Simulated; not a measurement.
# Where the states of 1T-SnS₂ monolayer stretched by 1 % lie

1T-SnS₂ monolayer stretched by 1 %, a = 3.675 Å in the plane. Computed with PBEsol (a plane-wave cutoff of 420 eV and 12 × 12 × 1 k-points). The curves are smoothed (Gaussian, σ = 0.19 eV). Zero is the top of the valence band.

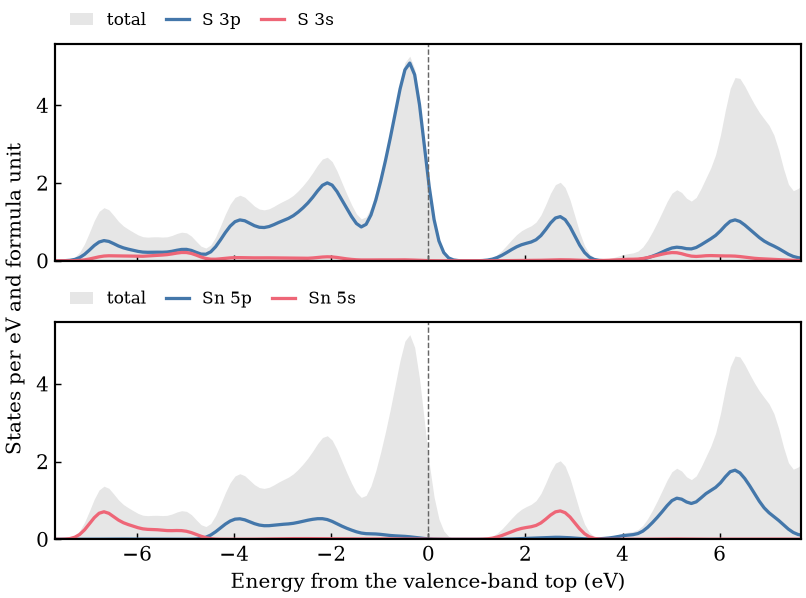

At the top of the valence band, within 1 eV of its edge, the states are almost purely S 3p (96 %). A gap of 1.6 eV follows; the lowest empty states (up to 1.5 eV above the edge) are a mix of S 3p (55 %) and Sn 5s (36 %). The tallest filled peak in the plot stands near −0.4 eV and is nearly all S 3p (97 %).

PBEsol as a rule gives too small a gap. Spin–orbit coupling is left out; with Sn it would split and shift some states.

Run time: 3.1 s on 4 threads of Intel Xeon Platinum 8375C at 2.90GHz (Ice Lake), shared host (SCF, states at listed k-points and DOS, PBEsol, SnS2, 3 atoms, k-mesh 12×12×1, cutoff 420 eV).
